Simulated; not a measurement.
## Single-point calculation, with input and output: CH5BOSSi

- system: CH5BOSSi, SMILES O=CSB[SiH3]
- method: RHF-CCSD(T), frozen core/def2-TZVPP

The geometry comes from this level: PBE0-D4/def2-TZVP.

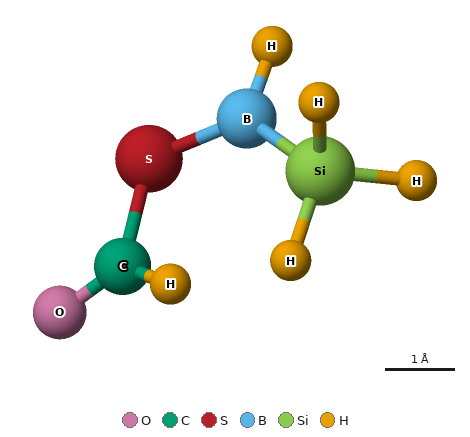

**Figure 1.** The input geometry (ball-and-stick view, seen at a tilt). Bond lengths as drawn: B–H 1.20 Å, B–S 1.77 Å, B–Si 2.01 Å, C–H 1.10 Å, C–O 1.19 Å, C–S 1.80 Å and H–Si 1.49 Å.

Input
```yaml
crystal:
  periodic: [false, false, false]
  atoms:
    - {symbol: O, position_ang: [-2.080740, 2.150490, 1.388281]}
    - {symbol: C, position_ang: [-1.358592, 1.342092, 0.902136]}
    - {symbol: S, position_ang: [-1.742325, -0.417940, 0.905517]}
    - {symbol: B, position_ang: [-0.376306, -1.167451, 0.074172]}
    - {symbol: Si, position_ang: [1.294751, -0.403464, -0.746836]}
    - {symbol: H, position_ang: [-0.399289, 1.576419, 0.408385]}
    - {symbol: H, position_ang: [-0.500267, -2.355043, 0.002874]}
    - {symbol: H, position_ang: [1.307425, -0.798485, -2.182293]}
    - {symbol: H, position_ang: [2.456380, -1.048415, -0.075084]}
    - {symbol: H, position_ang: [1.481963, 1.070598, -0.674253]}
basis:
  gaussian: {orbitals: def2-TZVPP}
correlation: {method: ccsd_t}
```

Launched with:
```bash
dft run in.yaml --threads 4 --pin off --events-out ev --progress --plain --max-ram 10444MiB
```

What the program printed
```
Functional definition: HF
  name "HF"
  cite "Fock, Z. Phys. 61, 126 (1930) doi:10.1007/BF01340294"
  parent pbe
  exchange = exact_x
  correlation = 0
1461 factors; integrals over basis functions are off by at most 1.2e-3 eV
mean field evaluation 1: about -22495.8496 eV, gradient 3.7e1 eV
mean field evaluation 2: about -22496.1433 eV, gradient 3.8e1 eV
mean field evaluation 4: about -22499.8407 eV, gradient 4.5e0 eV
mean field evaluation 8: about -22499.9701 eV, gradient 4.4e-1 eV
mean field evaluation 16: about -22499.9719 eV, gradient 1.7e-6 eV
mean field -22499.97189721 eV, -826.8587161936 hartree, gradient 1.7e-6 eV, S^2 0.000000; 0 other end points of the search recorded, 0 dependent functions left out
13 core orbitals not correlated: weight in the atoms' cores, before any rotation towards them, 1.000 or more for the frozen orbitals, at most 0.000 for the correlated occupied ones
reference -22499.97189721 eV, -826.8587161936 hartree; 14, 14 occupied and 220, 220 virtual orbitals, 1461 factors
second order -21.37285454 eV of doubles, -0.00000000 eV of singles
cycle   1  -21.89838769 eV  change   -5.3e-1 eV  update   1.3e-1
cycle   2  -22.56402210 eV  change   -6.7e-1 eV  update   4.2e-2
cycle   3  -22.74674955 eV  change   -1.8e-1 eV  update   2.5e-2
cycle   4  -22.73235164 eV  change    1.4e-2 eV  update   7.2e-3
cycle   5  -22.72737255 eV  change    5.0e-3 eV  update   3.7e-3
cycle   6  -22.72846466 eV  change   -1.1e-3 eV  update   1.2e-3
cycle   7  -22.72786673 eV  change    6.0e-4 eV  update   5.5e-4
cycle   8  -22.72769694 eV  change    1.7e-4 eV  update   1.9e-4
cycle   9  -22.72779556 eV  change   -9.9e-5 eV  update   9.1e-5
cycle  10  -22.72781406 eV  change   -1.9e-5 eV  update   3.2e-5
```

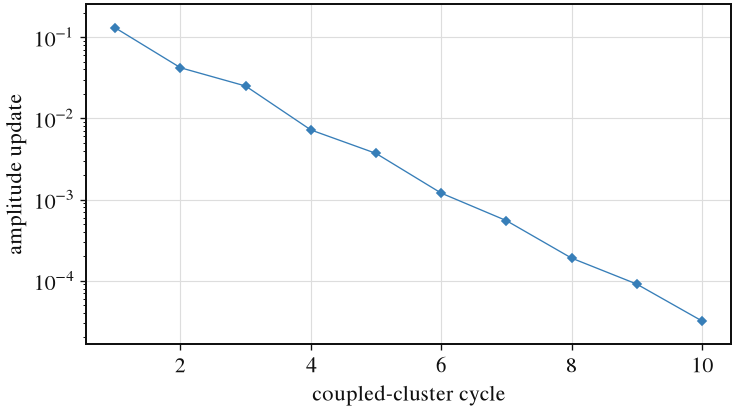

**Figure 2.** Convergence of the coupled-cluster equations: amplitude update against the coupled-cluster cycle. The residual falls at every step.

```
perturbative correction -1.05799384 eV, -0.0388805563 hartree
Total energy: -22523.75770510 eV, -827.7328285111 hartree
```

Results in brief

```json
{"quantity": "outcome", "value": "converged"}
{"quantity": "total energy", "value": "−22523.7577 eV"}
{"quantity": "mean-field energy", "value": "−22499.9719 eV"}
{"quantity": "CCSD correlation", "value": "−22.7278 eV"}
{"quantity": "(T) correction", "value": "−1.0580 eV"}
{"quantity": "T1 diagnostic", "value": "0.017"}
{"quantity": "SCF solution under orbital rotations", "value": "stable"}
{"quantity": "hardware", "value": "4 threads of AMD EPYC, 149 GiB of memory available, shared host"}
{"quantity": "wall time", "value": "41 s (CPU time 2.7 min)"}
{"quantity": "peak memory", "value": "4.9 GiB"}
```
